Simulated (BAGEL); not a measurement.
# CHBrF2 (bromodifluoromethane): HF/6-31G(d) (density fitting with cc-pvqz-jkfit, spherical functions)

Aim: the energy change on altering one bond length of CHBrF2 (bromodifluoromethane) at HF/6-31G* (density fitting with cc-pvqz-jkfit, spherical functions), from 2 runs. 

The calculation is run with BAGEL 1.2.2.

18 further runs of the same task are left out: 6 that didn't finish, 12 set aside as unsound or not needed.

**Experimental background.**

From NIST CCCBDB, for the gas: dipole moment 1.5 D.

The results are compared with them further down.

## Step 1: The structure to begin with

CHBrF2 has 5 atoms, charge 0, and is taken as a singlet. SMILES: `FC(F)Br`. Geometry: relaxed at PBE0-D4/def2-TZVP.

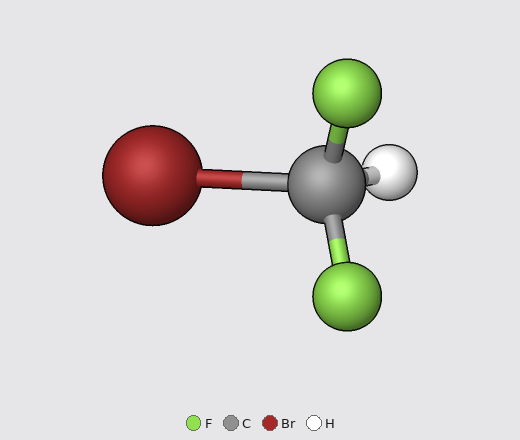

Viewed from a chosen angle; fluorine green, carbon grey, bromine red, hydrogen white.

## Step 2: The energy at HF/6-31G(d) (density fitting with cc-pvqz-jkfit, spherical functions)

Input file calc.json:

```json
{ "bagel": [

{
  "title": "molecule",
  "basis": "6-31gs.json",
  "df_basis": "cc-pvqz-jkfit",
  "angstrom": true,
  "geometry": [
    { "atom": "F", "xyz": [    0.174340,   -0.623850,    1.201130 ] },
    { "atom": "C", "xyz": [    0.141760,    0.019230,    0.034970 ] },
    { "atom": "F", "xyz": [    0.707870,   -0.753840,   -0.890480 ] },
    { "atom": "Br", "xyz": [   -1.695370,    0.389750,   -0.456680 ] },
    { "atom": "H", "xyz": [    0.671400,    0.968700,    0.111060 ] }
  ]
},
{
  "title": "hf"
},
{
  "title": "print",
  "file": "orbitals.molden",
  "orbitals": true
}

]}
```

The basis set 6-31G* is read from a file made from the Basis Set Exchange's data (not shown).

Started as:

```
$ BAGEL_NUM_THREADS=1 BAGEL calc.json > calc.out
```

The log of the run:

```text
* using 1 threads per process

  ===============================================================
  ===============================================================

  *** Geometry ***

  { "atom" : "F", "xyz" : [      0.329455,     -1.178906,      2.269807 ] },
  { "atom" : "C", "xyz" : [      0.267888,      0.036339,      0.066084 ] },
  { "atom" : "F", "xyz" : [      1.337680,     -1.424551,     -1.682763 ] },
  { "atom" : "Br", "xyz" : [     -3.203785,      0.736521,     -0.863000 ] },
  { "atom" : "H", "xyz" : [      1.268762,      1.830578,      0.209873 ] },

  Number of auxiliary basis functions:      587

  Since a DF basis is specified, we compute 2- and 3-index integrals:
    o Being stored without compression. Storage requirement is 0.027 GB

  Number of basis functions:       76
  Number of electrons      :       60

    * METHOD: MOLECULE                             0.38

  *** RHF ***

  === Nuclear Repulsion ===
   258.8056377588

      * DIIS with orbital gradients will be used.

  === RHF iteration (6-31gs.json) ===
      0      -2809.22783662          0.02114173           0.11
      1      -2809.33955528          0.01431710           0.11
      2      -2809.40782408          0.00122877           0.11
      3      -2809.40921626          0.00026991           0.11
      4      -2809.40928416          0.00009820           0.11
      5      -2809.40929602          0.00002580           0.11
      6      -2809.40929696          0.00000588           0.11
      7      -2809.40929701          0.00000203           0.11
      8      -2809.40929701          0.00000082           0.11
      9      -2809.40929701          0.00000026           0.11
     10      -2809.40929701          0.00000009           0.11
     11      -2809.40929701          0.00000003           0.11
     12      -2809.40929701          0.00000001           0.11
     13      -2809.40929701          0.00000000           0.11
    * SCF iteration converged.

    * Permanent dipole moment:
           (   -0.291571,    -0.561195,    -0.039519) a.u.

    * METHOD: HF                                   1.77

    * METHOD: PRINT                                0.01

  ===============================================================
```

It took 2.3 s on 1 thread of Arm Neoverse V1, shared host.

## Step 3: The distorted shape

Input file input.json:

```json
{ "bagel" : [

{
  "title" : "molecule",
  "basis" : "6-31gs.json",
  "df_basis" : "cc-pvqz-jkfit",
  "angstrom" : true,
  "geometry" : [
    { "atom" : "F", "xyz" : [   -0.108716,   -0.237314,    1.663856 ] },
    { "atom" : "C", "xyz" : [   -0.141296,    0.405766,    0.497696 ] },
    { "atom" : "F", "xyz" : [    0.707870,   -0.753840,   -0.890480 ] },
    { "atom" : "Br", "xyz" : [   -1.978426,    0.776286,    0.006046 ] },
    { "atom" : "H", "xyz" : [    0.388344,    1.355236,    0.573786 ] }
  ]
},
{
  "title" : "hf",
  "charge" : 0
},
{
  "title" : "print",
  "file" : "orbitals.molden",
  "orbitals" : true
}

]}
```

The basis set 6-31G* is read from a file made from the Basis Set Exchange's data (not shown).

Started as:

```
$ BAGEL_NUM_THREADS=1 BAGEL input.json > input.out
```

The log of the run:

```text
* using 1 threads per process

  ===============================================================
  ===============================================================

  *** Geometry ***

  { "atom" : "F", "xyz" : [     -0.205443,     -0.448458,      3.144232 ] },
  { "atom" : "C", "xyz" : [     -0.267011,      0.766787,      0.940509 ] },
  { "atom" : "F", "xyz" : [      1.337680,     -1.424551,     -1.682763 ] },
  { "atom" : "Br", "xyz" : [     -3.738683,      1.466968,      0.011425 ] },
  { "atom" : "H", "xyz" : [      0.733864,      2.561025,      1.084298 ] },

  Number of auxiliary basis functions:      587

  Since a DF basis is specified, we compute 2- and 3-index integrals:
    o Being stored without compression. Storage requirement is 0.027 GB

  Number of basis functions:       76
  Number of electrons      :       60

    * METHOD: MOLECULE                             0.37

  *** RHF ***

  === Nuclear Repulsion ===
   236.9497885703

      * DIIS with orbital gradients will be used.

  === RHF iteration (6-31gs.json) ===
      0      -2808.93994254          0.02513854           0.11
      1      -2808.96984310          0.02640072           0.10
      2      -2809.26544952          0.00244979           0.10
      3      -2809.26997918          0.00125843           0.10
      4      -2809.27119885          0.00033630           0.10
      5      -2809.27138335          0.00011807           0.10
      6      -2809.27140279          0.00004639           0.10
      7      -2809.27140614          0.00000920           0.10
      8      -2809.27140629          0.00000444           0.10
      9      -2809.27140631          0.00000227           0.10
     10      -2809.27140632          0.00000091           0.10
     11      -2809.27140632          0.00000052           0.10
     12      -2809.27140632          0.00000025           0.09
     13      -2809.27140632          0.00000014           0.10
     14      -2809.27140632          0.00000006           0.10
     15      -2809.27140632          0.00000002           0.10
     16      -2809.27140632          0.00000001           0.10
     17      -2809.27140632          0.00000001           0.10
    * SCF iteration converged.

    * Permanent dipole moment:
           (    0.543721,    -1.276263,    -0.786948) a.u.

    * METHOD: HF                                   1.99

    * METHOD: PRINT                                0.01

  ===============================================================
```

It took 2.5 s on 1 thread of Arm Neoverse V1, shared host.

## Step 4: What came out

At HF/6-31G* (density fitting with cc-pvqz-jkfit, spherical functions):

```
                                                         quantity           value
                                        first shape: total energy  -2809.40930 Eh
                                       first shape: dipole moment          1.61 D
                                         first shape: HOMO energy       -11.88 eV
                                         first shape: LUMO energy         3.52 eV
                                       first shape: HOMO–LUMO gap        15.39 eV
                                    distorted shape: total energy  -2809.27141 Eh
                                   distorted shape: dipole moment          4.05 D
                                     distorted shape: HOMO energy       -12.41 eV
                                     distorted shape: LUMO energy         0.84 eV
                                   distorted shape: HOMO–LUMO gap        13.25 eV
energy change with the C2–F3 bond stretched from 1.332 to 1.998 Å        3.752 eV
```

**Reading.** With the C2–F3 bond stretched from 1.332 to 1.998 Å the energy rises by 3.75 eV (362 kJ/mol). The first shape isn't relaxed at this level, so the change isn't measured from a minimum. Experiment gives 1.50 D for the dipole moment (NIST CCCBDB), so the computed value is 0.11 D (7 %) too high.
